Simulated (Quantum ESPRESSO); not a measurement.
# NiI2: parallel and opposed starts

Aim: find out which collinear order of NiI2 costs least.

Method: PBE with U = 6 eV on Ni d (ortho-atomic projectors); plane waves with GBRV 1.5 PBE potentials, no spin-orbit coupling, in Quantum ESPRESSO 7.5.

## (1) Starting point

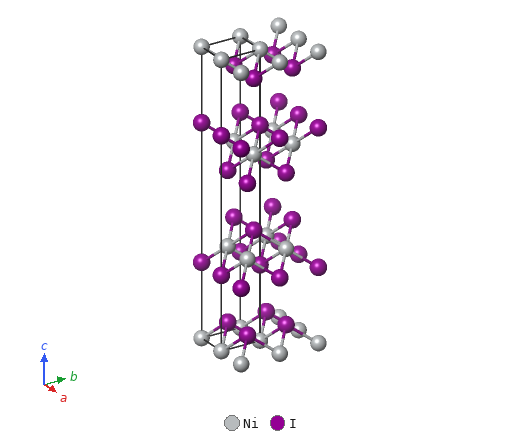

The starting structure, seen slightly off an axis (nickel light grey, iodine purple). 2×2×1 cells are drawn. This picture shows the conventional cell, with its axes. Bonds to atoms that aren't drawn are left out. Some periodic images of atoms are drawn too.

Coordinates:

```cif
data_structure
_symmetry_space_group_name_H-M 'R-3m:H'
_symmetry_Int_Tables_number 166
_cell_length_a 3.9280
_cell_length_b 3.9280
_cell_length_c 19.8085
_cell_angle_alpha 90.000
_cell_angle_beta 90.000
_cell_angle_gamma 120.000
_cell_volume 264.68
loop_
_atom_site_label
_atom_site_type_symbol
_atom_site_symmetry_multiplicity
_atom_site_Wyckoff_symbol
_atom_site_fract_x
_atom_site_fract_y
_atom_site_fract_z
_atom_site_occupancy
Ni1 Ni 3 a 0.00000 0.00000 0.00000 1
I1 I 6 c 0.33333 0.66667 0.92713 1
```

The cell comes from Materials Project 2023-11-01, a database of computed structures, and need not be the stable phase.

## (2) Start 1: ferro +

The signs are those of the starting moments on the seeded atoms, the atoms that are given a moment.

Contents of pw.in:

```
&CONTROL
  calculation = 'scf'
  prefix = 'pwscf'
  outdir = './tmp'
  pseudo_dir = './pseudo'
  disk_io = 'nowf'
/
&SYSTEM
  ibrav = 0
  celldm(1) = 8
  nat = 3
  ntyp = 2
  ecutwfc = 40
  ecutrho = 280
  nbnd = 25
  occupations = 'smearing'
  smearing = 'fd'
  degauss = 0.00367493
  nspin = 2
  starting_magnetization(1) = 0.1111
  starting_magnetization(2) = 0
/
&ELECTRONS
  conv_thr = 6d-09
  electron_maxstep = 150
  mixing_beta = 0.3
/
ATOMIC_SPECIES
Ni     58.6934 ni_pbe_v1.4.uspp.F.UPF
I     126.9045 i_pbe_v1.uspp.F.UPF
CELL_PARAMETERS alat
   0.4639277635956    0.2678488360414    1.5596932520801
  -0.4639277635956    0.2678488360414    1.5596932520801
   0.0000000000000   -0.5356976720828    1.5596932520801
ATOMIC_POSITIONS crystal
Ni      0.0000000000    0.0000000000    0.0000000000
I       0.2604615500    0.2604615500    0.2604615500
I       0.7395384500    0.7395384500    0.7395384500
K_POINTS automatic
8 8 8 0 0 0
HUBBARD {ortho-atomic}
U Ni-3d 6.0000
```

The run is started by

```
OMP_NUM_THREADS=1 mpirun -n 4 pw.x -nk 4 -in pw.in > pw.out
```

The program printed:

```text
Program PWSCF v.7.5 starts

     Message from routine setup:
     using ibrav=0 with symmetry is DISCOURAGED, use correct ibrav instead

     K-points division:     npool     =       4
     Subspace diagonalization in iterative solution of the eigenvalue problem:

     G-vector sticks info
     --------------------
     sticks:   dense  smooth     PW     G-vecs:    dense   smooth      PW
     Sum        2089    1189    389                47053    20289    3773

     Using Slab Decomposition

     bravais-lattice index     =            0
     lattice parameter (alat)  =       8.0000  a.u.
     unit-cell volume          =     595.3886 (a.u.)^3
     number of atoms/cell      =            3
     number of atomic types    =            2
     number of electrons       =        32.00
     number of Kohn-Sham states=           25
     kinetic-energy cutoff     =      40.0000  Ry
     charge density cutoff     =     280.0000  Ry
     scf convergence threshold =      6.0E-09
     mixing beta               =       0.3000
     number of iterations used =            8  plain     mixing
     Exchange-correlation= SLA  PW   PBE  PBE
                           (   1   4   3   4   0   0   0)
     Hubbard projectors: ortho-atomic
     Hubbard parameters of DFT+U (Dudarev formulation) in eV:
     U(Ni-3d) =  6.0000

     Internal variables: lda_plus_u =T, lda_plus_u_kind = 0

     Internal variables: orbital_resolved =F, hub_pot_fix =F, apply_U = F

     celldm(1)=   8.000000  celldm(2)=   0.000000  celldm(3)=   0.000000
     celldm(4)=   0.000000  celldm(5)=   0.000000  celldm(6)=   0.000000

     crystal axes: (cart. coord. in units of alat)
               a(1) = (   0.463928   0.267849   1.559693 )
               a(2) = (  -0.463928   0.267849   1.559693 )
               a(3) = (   0.000000  -0.535698   1.559693 )

     reciprocal axes: (cart. coord. in units 2 pi/alat)
               b(1) = (  1.077754  0.622242  0.213717 )
               b(2) = ( -1.077754  0.622242  0.213717 )
               b(3) = (  0.000000 -1.244483  0.213717 )

     PseudoPot. # 1 for Ni read from file:
     ni_pbe_v1.4.uspp.F.UPF
     Pseudo is Ultrasoft + core correction, Zval = 18.0
     Generated by new atomic code, or converted to UPF format
     Using radial grid of  865 points,  6 beta functions with:
                l(1) =   0
                l(2) =   0
                l(3) =   1
                l(4) =   1
                l(5) =   2
                l(6) =   2
     Q(r) pseudized with 10 coefficients,  rinner =    0.980   0.980   0.980
                                                       0.980   0.980

     PseudoPot. # 2 for I  read from file:
     i_pbe_v1.uspp.F.UPF
     Pseudo is Ultrasoft + core correction, Zval =  7.0
     Generated by new atomic code, or converted to UPF format
     Using radial grid of  893 points,  6 beta functions with:
                l(1) =   0
                l(2) =   0
                l(3) =   1
                l(4) =   1
                l(5) =   2
                l(6) =   2
     Q(r) pseudized with  8 coefficients,  rinner =    1.500   1.500   1.500
                                                       1.500   1.500

     atomic species   valence    mass     pseudopotential
     Ni               18.00    58.69340     Ni( 1.00)
     I                 7.00   126.90450     I ( 1.00)

     Starting magnetic structure
     atomic species   magnetization
     Ni              0.111
     I               0.000

     12 Sym. Ops., with inversion, found

   Cartesian axes

     site n.     atom                  positions (alat units)
         1        Ni     tau(   1) = (   0.0000000   0.0000000   0.0000000  )
         2        I      tau(   2) = (   0.0000000  -0.0000000   1.2187204  )
         3        I      tau(   3) = (  -0.0000000   0.0000000   3.4603594  )

     number of k points=    65  Fermi-Dirac smearing, width (Ry)=  0.0037
                       cart. coord. in units 2pi/alat
        k(    1) = (   0.0000000   0.0000000   0.0000000), wk =   0.0019531
        k(    2) = (   0.0000000  -0.1555604   0.0267147), wk =   0.0117188
        k(    3) = (   0.0000000  -0.3111208   0.0534293), wk =   0.0117188
        k(    4) = (   0.0000000  -0.4666811   0.0801440), wk =   0.0117188
        k(    5) = (  -0.0000000   0.6222415  -0.1068586), wk =   0.0058594
        [... 60 further k-points ...]

     Dense  grid:    47053 G-vectors     FFT dimensions: (  72,  72,  72)

     Smooth grid:    20289 G-vectors     FFT dimensions: (  54,  54,  54)

     Check: negative core charge=   -0.000003
     Generating pointlists ...
     new r_m :   0.2619 (alat units)  2.0955 (a.u.) for type    1
     new r_m :   0.2619 (alat units)  2.0955 (a.u.) for type    2

     Initial potential from superposition of free atoms

     starting charge      29.9998, renormalised to      32.0000

     STARTING HUBBARD OCCUPATIONS:

     =================== HUBBARD OCCUPATIONS ===================
     ------------------------ ATOM    1 ------------------------
     Tr[ns(  1)] (up, down, total) =   5.00000  3.00000  8.00000
     Atomic magnetic moment for atom   1 =   2.00000
     [... lines left out ...]
     Number of occupied Hubbard levels =    8.0000

     Atomic wfc used for Hubbard projectors are orthogonalized

     Starting wfcs are   21 randomized atomic wfcs +    4 random wfcs

     Self-consistent Calculation

     iteration #  1     ecut=    40.00 Ry     beta= 0.30
     Davidson diagonalization with overlap
     ethr =  1.00E-02,  avg # of iterations =  6.2

     =================== HUBBARD OCCUPATIONS ===================
     ------------------------ ATOM    1 ------------------------
     Tr[ns(  1)] (up, down, total) =   3.14657  0.56045  3.70703
     Atomic magnetic moment for atom   1 =   2.58612
     [... lines left out ...]
     Number of occupied Hubbard levels =    3.7070

     total energy              =    -464.88101462 Ry
     estimated scf accuracy    <      26.99999135 Ry

     total magnetization       =     2.72 Bohr mag/cell
     absolute magnetization    =     2.90 Bohr mag/cell

     iteration #  2     ecut=    40.00 Ry     beta= 0.30
     Davidson diagonalization with overlap
     ethr =  1.00E-02,  avg # of iterations =  3.0

     total energy              =    -473.38299456 Ry
     estimated scf accuracy    <      18.62316967 Ry

     total magnetization       =     0.15 Bohr mag/cell
     absolute magnetization    =     0.18 Bohr mag/cell

     iteration #  3     ecut=    40.00 Ry     beta= 0.30
     Davidson diagonalization with overlap
     ethr =  1.00E-02,  avg # of iterations =  2.0

     total energy              =    -473.71608352 Ry
     estimated scf accuracy    <       4.03242629 Ry

     total magnetization       =     0.58 Bohr mag/cell
     absolute magnetization    =     0.58 Bohr mag/cell

     [... further iterations left out ...]

     iteration # 16     ecut=    40.00 Ry     beta= 0.30
     Davidson diagonalization with overlap
     ethr =  1.97E-09,  avg # of iterations =  2.0

     total energy              =    -474.47287743 Ry
     estimated scf accuracy    <       0.00000016 Ry

     total magnetization       =     2.00 Bohr mag/cell
     absolute magnetization    =     2.07 Bohr mag/cell

     iteration # 17     ecut=    40.00 Ry     beta= 0.30
     Davidson diagonalization with overlap
     ethr =  5.05E-10,  avg # of iterations =  1.9

     total energy              =    -474.47287780 Ry
     estimated scf accuracy    <       0.00000003 Ry

     total magnetization       =     2.00 Bohr mag/cell
     absolute magnetization    =     2.07 Bohr mag/cell

     iteration # 18     ecut=    40.00 Ry     beta= 0.30
     Davidson diagonalization with overlap
     ethr =  8.56E-11,  avg # of iterations =  2.6

     total energy              =    -474.47287804 Ry
     estimated scf accuracy    <       0.00000017 Ry

     total magnetization       =     2.00 Bohr mag/cell
     absolute magnetization    =     2.07 Bohr mag/cell

     iteration # 19     ecut=    40.00 Ry     beta= 0.30
     Davidson diagonalization with overlap
     ethr =  8.56E-11,  avg # of iterations =  2.0

     Magnetic moment per site  (integrated on atomic sphere of radius R)
     atom   1 (R=0.262)  charge= 16.8074  magn=  1.4799
     atom   2 (R=0.262)  charge=  4.0257  magn=  0.1568
     atom   3 (R=0.262)  charge=  4.0257  magn=  0.1568

     End of self-consistent calculation

     =================== HUBBARD OCCUPATIONS ===================
     ------------------------ ATOM    1 ------------------------
     Tr[ns(  1)] (up, down, total) =   4.96488  3.49500  8.45988
     Atomic magnetic moment for atom   1 =   1.46987
     [... lines left out ...]
     Number of occupied Hubbard levels =    8.4599

     Number of k-points >= 100: set verbosity='high' to print the bands.

     the Fermi energy is     6.4813 ev

!    total energy              =    -474.47287826 Ry
     estimated scf accuracy    <          1.2E-09 Ry
     smearing contrib. (-TS)   =      -0.00000001 Ry
     internal energy E=F+TS    =    -474.47287825 Ry

     The total energy is F=E-TS. E is the sum of the following terms:
     one-electron contribution =    -400.63627821 Ry
     hartree contribution      =     211.38191817 Ry
     xc contribution           =    -132.50029137 Ry
     ewald contribution        =    -152.82255112 Ry
     Hubbard energy            =       0.10432428 Ry

     total magnetization       =     2.00 Bohr mag/cell
     absolute magnetization    =     2.07 Bohr mag/cell

     convergence has been achieved in  19 iterations

=------------------------------------------------------------------------------=
   JOB DONE.
=------------------------------------------------------------------------------=
```

The job ended after 51 s (4 MPI ranks of AMD EPYC 9R45, shared host; peak memory 0.86 GiB).

Spin moment in the atom's sphere by atom:

| atom | spin moment in the atom's sphere (μB) |
| --- | --- |
| Ni1 | 1.48 |
| I2 | 0.16 |
| I3 | 0.16 |

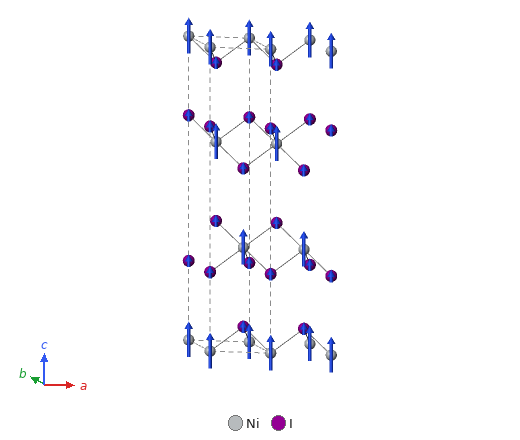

Spin moment in the atom's sphere as arrows, the longest 1.48 μB. Up and down stand for the sign. Arrows give size and sign along the axis of quantisation, drawn up and down the page. Each arrow also spans its atom, so small moments look longer than they are. Bonds to atoms that aren't drawn are left out. 2×1×1 conventional cells are drawn. Some periodic images of atoms are drawn too.

Read from the output:

- smearing term TS: 1.74e-7 eV
- magnetization: 2 μB
- absolute magnetization: 2.067 μB
- final state: ferromagnetic

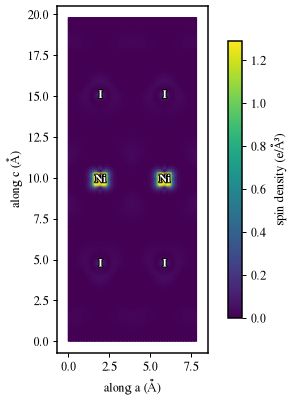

Spin density in the ac plane of the conventional cell at fractional y = 0.000, with atoms of Ni and I within 0.2 Å of it. The map starts off the cell's origin, so that atoms lie inside it.

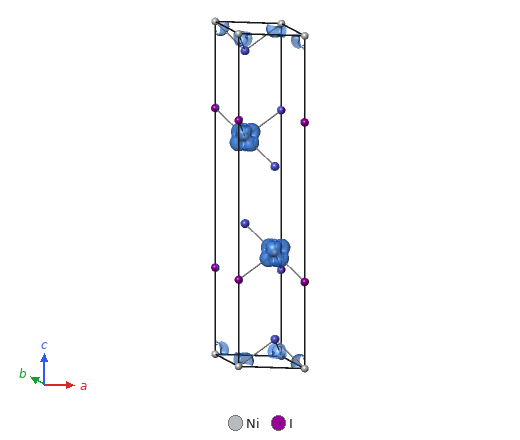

Surface of spin density = 0.051 e/Å³, which holds about 70 % of the integral of its size. Bonds to atoms that aren't drawn are left out.

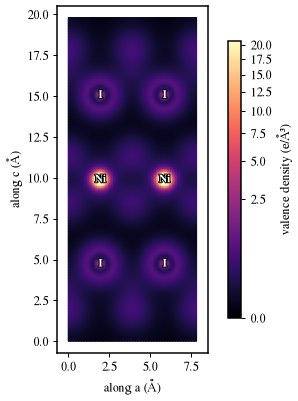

Valence density in the ac plane of the conventional cell at fractional y = 0.000, with atoms of Ni and I within 0.2 Å of it. It is the smooth field of the valence electrons, not physical close to the nuclei. The map starts off the cell's origin, so that atoms lie inside it. The colour scale is stretched toward low values.

(Continued in part 2 of 2.)

[Logs and program files are shortened in this print: banners, set-up blocks, solver, clock and traceback lines can be left out without a mark of their own.]

[Logs are printed without paths, hosts, clocks, repeated set-up lines and the standing remarks that a program may print on its own settings, such as how far it seeks lower states.]

[Hosts, paths, dates, database ids (printed as entryN), source tags and the programs' standing remarks are cut or masked in the printed files.]

[Where a cell is said to come from a database of computed structures, the database is the Materials Project.]
